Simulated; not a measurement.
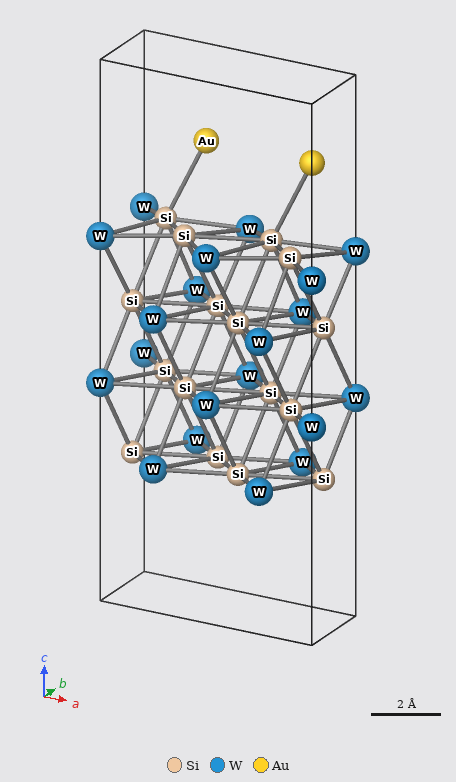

The structure as given in the input (ball-and-stick view of the 2 × 1 repeat of the cell, with the vacuum cut short, seen slightly off an axis). An atom can appear more than once, as a periodic image.

W$_{4}$AuSi$_{8}$: single-point calculation (part 1 of 2)

System: W$_{4}$AuSi$_{8}$ (slab, 13 atoms in the cell).
Method: DFT PBEsol, scalar-relativistic, plane waves, PAW, no spin polarisation.

The structure derives from an entry of the Crystallography Open Database. It belongs to a series of runs on one base structure; here: Au lifted by +0.30 A from its best place. Figures and captions count atoms from 1; the log counts them from 0 in places.

Input:
```yaml
crystal:
  lattice:
    - [4.5290183165, 0.0, 0.0]
    - [-2.2645091583, 3.9078662618, 0.0]
    - [0.0, 0.0, 25.7935274748]
  atoms:
    - { symbol: Si, position: [0.1655010553, 0.3310021106, 0.3295400371] }
    - { symbol: Si, position: [0.8344989447, 0.6689978894, 0.3295400371] }
    - { symbol: W, position: [0.5, 0.0, 0.3295400371] }
    - { symbol: Si, position: [0.6655010553, 0.3310021106, 0.417333735] }
    - { symbol: Si, position: [0.3344989447, 0.6689978894, 0.417333735] }
    - { symbol: W, position: [0.0, 0.0, 0.417333735] }
    - { symbol: Si, position: [0.166012576, 0.3320251519, 0.5057372137] }
    - { symbol: Si, position: [0.833987424, 0.6679748481, 0.5057372137] }
    - { symbol: W, position: [0.5, 0.0, 0.5038736388] }
    - { symbol: Si, position: [0.6614332966, 0.3228665932, 0.5945089737] }
    - { symbol: Si, position: [0.3385667034, 0.6771334068, 0.5945089737] }
    - { symbol: W, position: [0.0, 0.0, 0.5880120847] }
    - { symbol: Au, position: [0.6614332966, 0.8228665932, 0.6880664322] }
basis:
  ecutwfc: 420
kpoints:
  mp_grid: { grid: [7, 7, 1] }
hamiltonian:
  xc: pbesol
scf:
  occupations: { method: gaussian, width: 0.1 }
output:
  forces: true
  stress: true
  eigenvalues: true
  write_density: true
  write_potential: true
  elf: true
  volumetric_format: npy
efield:
  axis: 3
  dipole_correction: true
  ramp_width: 0.04
```

Hardware: 2 threads of Arm Neoverse V2, 24 GiB of memory available, shared host.

Run as:
```bash
dft run input.yaml --threads 2 --pin off --max-ram 5120MiB --backend cpu --events-out ev --progress --plain --runs-dir out
```

Output:
```
Engine: dft, aarch64-unknown-linux-gnu
Pseudopotentials: kind: paw
Pseudopotential: Si, paw, valence charge 4, recommended cutoff 420 eV (normal), Si.paw
Pseudopotential: W, paw, valence charge 14, recommended cutoff 420 eV (normal), W.paw
Pseudopotential: Au, paw, valence charge 19, recommended cutoff 420 eV (normal), Au.paw
Functional definition: PBEsol
  exchange = pbesol_x
  correlation = pbesol_c
Crystal: 13 atoms, lattice volume = 456.514 Å³
Basis set: ecut = 420 eV, 8917 PW (Γ), exchange–correlation on 64×64×360 points (8 copies of the dense FFT grid, shifted against one another)
Bands: 67, of which v1, the nominal top of the filled ones, is band 54 counted from 1 (53 counted from 0)
Symmetry: 1 space group operations
Space group: P1 (ITA 1), of the structure as read, at distance tolerance 7.7e-5 Å
k-points: 25 of 49 (time reversal used)
Non-local potential: Si, projectors of the file, l = 0: 2, l = 1: 2, l = 2: 2
Non-local potential: W, projectors of the file, l = 0: 3, l = 1: 2, l = 2: 2, l = 3: 1
Non-local potential: Au, projectors of the file, l = 0: 3, l = 1: 2, l = 2: 2, l = 3: 1
PAW form: soft (Blöchl's): semilocal exchange-correlation on the pseudo side does not see the compensation charge
PAW frozen core: Si, regenerated for the run's functional, and the local potential with it (the file was generated under x = pbe(κ = 0.804, μ = 0.2195149727645171), c = pbe(β = 0.06672455060314922))
PAW frozen core: W, regenerated for the run's functional, and the local potential with it (the file was generated under x = pbe(κ = 0.804, μ = 0.2195149727645171), c = pbe(β = 0.06672455060314922))
PAW frozen core: Au, regenerated for the run's functional, and the local potential with it (the file was generated under x = pbe(κ = 0.804, μ = 0.2195149727645171), c = pbe(β = 0.06672455060314922))
PAW one-centre angular grid: Si, 110 points (default); XC on 64 Gauss nodes
PAW one-centre angular grid: W, 590 points (default); XC on 64 Gauss nodes
PAW one-centre angular grid: Au, 590 points (default); XC on 64 Gauss nodes
Initial density: superposition of atomic densities (neutral atoms: chi_scale 0, normalization atom), corrected by the library's trained network
Initial wavefunctions: pseudopotential atomic-orbital guess
Functional: x = pbesol(κ = 0.804, μ = 0.12345679012345678), c = pbesol(β = 0.046)
SCF iter   1: F=—  HF=-59004.277477 eV  |F-HF|=—  |Δ(HF+E_count)|=         —  Δρ=6.97e-3  dr2=1.64e0  ethr=1.77e-3  p=-0.029 e·Å  D=-1.16e-2 V/Å  ΔV_dip=0.30 eV  dr2_dipole=1.82e-2  V_vac-E_F(+/−)=4.71/4.41 eV  ⟨swp⟩=11.1  Hψ=10154  notcnv=0
efield: sawtooth ramp at fractional position 0.9888 (placed from the atoms, in the widest stretch of the axis that holds none; the zero of the levels goes with the place), width 0.0400; the density the first Hamiltonian is built on has a dipole p = -0.029 e·Å; the dipole correction subtracts the counter field D = -1.16e-2 V/Å, which shifts the + side's vacuum level by +0.30 eV against the − side's; the planar-averaged density in the ramp window peaks in size at 4.1e-5 e/Å³
preconditioner: auto → LDOS  [metal: Δε(μ)=0.040 eV  Ē_g=6.678 eV  σ=0.100 eV  W_gap=0.22  n_scr=82 (ndim 8)  ℏωp=14.2 eV  f_vac=0.512  D(μ)=4.49/eV (n_scr^D=10)  β→1.0]
SCF iter   2: F=—  HF=-59004.233071 eV  |F-HF|=—  |Δ(HF+E_count)|=   4.44e-2  Δρ=5.41e-3  dr2=1.54e0  ethr=1.53e-3  p=-0.044 e·Å  D=-1.73e-2 V/Å  ΔV_dip=0.45 eV  dr2_dipole=6.08e-2  V_vac-E_F(+/−)=4.49/4.04 eV  ⟨swp⟩=3.1  Hψ=2770  notcnv=0  defer=164
SCF iter   3: F=—  HF=-59004.130154 eV  |F-HF|=—  |Δ(HF+E_count)|=   1.03e-1  Δρ=9.01e-4  dr2=7.31e-3  ethr=1.44e-3  p=-0.039 e·Å  D=-1.54e-2 V/Å  ΔV_dip=0.40 eV  dr2_dipole=2.10e-4  V_vac-E_F(+/−)=4.67/4.28 eV  ⟨swp⟩=2.2  Hψ=1786  notcnv=0  defer=164
SCF iter   4: F=—  HF=-59004.141116 eV  |F-HF|=—  |Δ(HF+E_count)|=   1.10e-2  Δρ=6.68e-4  dr2=1.33e-2  ethr=6.83e-6  p=-0.037 e·Å  D=-1.47e-2 V/Å  ΔV_dip=0.38 eV  dr2_dipole=1.16e-5  V_vac-E_F(+/−)=4.65/4.27 eV  ⟨swp⟩=3.1  Hψ=3579  notcnv=0  defer=158
SCF iter   5: F=—  HF=-59004.139644 eV  |F-HF|=—  |Δ(HF+E_count)|=   1.47e-3  Δρ=2.34e-4  dr2=8.20e-4  ethr=6.83e-6  p=-0.042 e·Å  D=-1.68e-2 V/Å  ΔV_dip=0.43 eV  dr2_dipole=1.07e-4  V_vac-E_F(+/−)=4.68/4.25 eV  ⟨swp⟩=2.0  Hψ=2138  notcnv=0  defer=158
SCF iter   6: F=—  HF=-59004.139638 eV  |F-HF|=—  |Δ(HF+E_count)|=   5.88e-6  Δρ=1.50e-4  dr2=6.25e-4  ethr=7.66e-7  p=-0.042 e·Å  D=-1.68e-2 V/Å  ΔV_dip=0.43 eV  dr2_dipole=1.32e-5  V_vac-E_F(+/−)=4.66/4.23 eV  ⟨swp⟩=3.1  Hψ=3385  notcnv=0  defer=158
SCF iter   7: F=—  HF=-59004.139600 eV  |F-HF|=—  |Δ(HF+E_count)|=   3.82e-5  Δρ=5.30e-5  dr2=7.76e-5  ethr=5.84e-7  p=-0.043 e·Å  D=-1.70e-2 V/Å  ΔV_dip=0.44 eV  dr2_dipole=3.05e-6  V_vac-E_F(+/−)=4.67/4.23 eV  ⟨swp⟩=2.2  Hψ=1989  notcnv=0  defer=158
SCF iter   8: F=—  HF=-59004.139837 eV  |F-HF|=—  |Δ(HF+E_count)|=   2.37e-4  Δρ=1.50e-5  dr2=4.40e-6  ethr=7.25e-8  p=-0.043 e·Å  D=-1.72e-2 V/Å  ΔV_dip=0.44 eV  dr2_dipole=1.58e-7  V_vac-E_F(+/−)=4.67/4.23 eV  ⟨swp⟩=2.1  Hψ=2515  notcnv=0  defer=158
SCF iter   9: F=—  HF=-59004.139837 eV  |F-HF|=—  |Δ(HF+E_count)|=   2.92e-7  Δρ=5.32e-6  dr2=2.09e-7  ethr=4.11e-9  p=-0.044 e·Å  D=-1.72e-2 V/Å  ΔV_dip=0.44 eV  dr2_dipole=5.15e-11  V_vac-E_F(+/−)=4.67/4.22 eV  ⟨swp⟩=2.2  Hψ=2415  notcnv=0  defer=158
SCF iter  10: F=-59004.139837 eV  HF=-59004.139837 eV  |F-HF|=2.67e-8  |Δ(HF+E_count)|=   1.14e-7  Δρ=2.00e-6  dr2=5.62e-8  ethr=9.35e-11  p=-0.044 e·Å  D=-1.73e-2 V/Å  ΔV_dip=0.45 eV  dr2_dipole=1.15e-9  V_vac-E_F(+/−)=4.67/4.22 eV  ⟨swp⟩=27.0  Hψ=17524  notcnv=0
SCF 1 converged in 10 iterations: F = -59004.139837 eV  dr2 = 5.62e-8
  greatest PAW one-centre occupation: 1.001 electrons in one spin orbital (limit 2), on the Au atom at site 12 (counted from 0), in its partial waves of l = 0
```

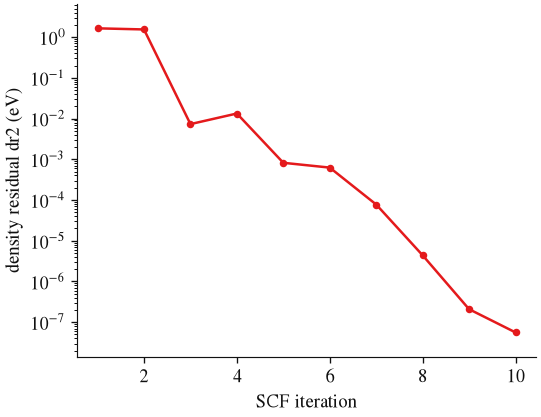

Convergence of the self-consistent field: density residual dr2 against the SCF iteration. The residual falls almost steadily, with no more than small rises.

```
WARN: The input density's exchange-correlation potential varies sharply where the density is thin. Do not read a vacuum level from v_tot or v_xc, or from such a field of the output density. On a cell that repeats whose density bears no net charge and no dipole along the vacuum's axis use v_es (v_loc + v_h of the components); under efield.dipole_correction with no amplitude use v_es + v_field, which holds any external_charges[].barrier, or the levels of the report's work_function block, which leave it out; under a non-zero efield.amplitude the vacuum is tilted and has no level; on a cell that repeats and bears such a dipole with no correction it is tilted too, and efield.dipole_correction with no amplitude gives each side of its ramp a level where efield: is served; in a cell that repeats whose density bears a net charge (total_charge, or a fill off its count) it is curved and has none; of a slab under crystal.periodic whose density bears no net charge use v_es, which has a level on each side, short of where the two are joined; of another it falls or rises all the way out and has none; of a slab beside external_charges read slab_vacuum_level instead, which it has where they leave it neutral. The grid or the basis barely resolves most such structure, and the values can differ between equally converged runs; as a rule a tighter scf.convergence.dr2_threshold does not remove it. Where the density itself ripples (under the LDA too) a higher basis.ecutwfc lessens it. The files hold the spikes' plane waves up to the density's cutoff. Files: v_tot and the like, and their columns of v_z.tsv (output.write_potential); v_xc and the like, and their columns of v_comp_z.tsv (output.write_potential_components); where files of the output density stand in their place, no point of their own thin density is over the threshold below, and this is of outcome.potential() and, of a run that writes arrays (npy), the arrays of these names. Measured: with its Gaussian average of σ = 0.25 Å subtracted twice, the exchange-correlation potential is over 0.1 eV at 3 of the grid points where the equally averaged density (valence and model cores) is under 1e-3 e/Å³, and 0.141 eV at the most among them, at an averaged density of 1.8e-7 e/Å³. See output.write_potential in the manual, Limitations
SCF converged after 10 iterations
Free energy (F): -59004.139837 eV
Harris-Foulkes:  -59004.139837 eV  (|F-HF|=2.67e-8)
Internal energy: -59004.109072 eV  (E = F + TS)
E sigma→0 (E₀):  -59004.124455 eV
Entropy (-TS):   -0.030765 eV (-2.367 meV/atom)
Fermi energy:    3.808545 eV
Dipole field:    D = -0.017247 V/Å  (p = -0.043512 e·Å, saw-weighted, corrected)
Work function:   Φ+ = 4.6693 eV   Φ− = 4.2245 eV
Levels:          The Fermi level and band energies are counted from a zero that moves with the ramp; work functions are not
--- Per-component energies (eV) ---
  E_band       = -1914.604577
  E_kinetic    = 2759.305899
  E_local      = -87917.531190  (includes V_loc(G=0)·N_el)
  E_nonlocal   = 293.217073
  E_hartree    = 42731.914924
  E_xc         = -1734.369714
  E_vxc        = -1616.183660  (∫ρ·V_xc dr)
  E_paw        = -47303.598484  (= ΣΔE_a)
  E_vpaw       = -896.895367  (= ΣTr[D̂ρ^β])
  E_aug_tail   = 0.001141  (compensation charges beyond the density's cutoff)
  E_efield     = 0.000375  (sawtooth field / dipole correction)
  E_vefield    = -0.376982  (∫n·V_field dr)
  E_ewald      = 32165.501771
  E_core_change = 1.449133  (= ΣΔE_core)
  E_smearing   = -0.030765  (= −TS)
  E_closure    = 0.000000  (closes the sum)
  Σ components = -59004.139837   (vs F -59004.139837, Δ=0.00e0)
--- Forces (eV/Å), atoms counted from 1 ---
  atom   1  Si    -0.00207444    -0.27642851    -0.44108823
  atom   2  Si     0.00377051     0.29042674    -0.42339012
  atom   3  W     -0.00521814    -0.00100795     1.95150000
  atom   4  Si     0.00209319    -0.17216275    -0.46067055
  atom   5  Si    -0.00407005     0.17936897    -0.47051692
  atom   6  W      0.02680420     0.00310788    -0.12240393
  atom   7  Si     0.00560856     0.12649095    -0.14958554
  atom   8  Si     0.00925602    -0.04090248    -0.02202132
  atom   9  W      0.04466694     0.00549379    -0.31381533
  atom  10  Si    -0.25048172     0.18964192     0.19914931
  atom  11  Si    -0.07782689    -0.19228842     0.75628593
  atom  12  W     -0.02521975    -0.30844035     1.23052941
  atom  13  Au     0.27269500     0.19669493    -1.73417024
  max |Σ_I F_I| component: 1.98e-4 eV/Å
```

Run time: the PBEsol single point behind this (13 atoms in its input) took 60 s (wall time) on 2 threads of Arm Neoverse V2. The machine was shared with other jobs. The program was a development build.
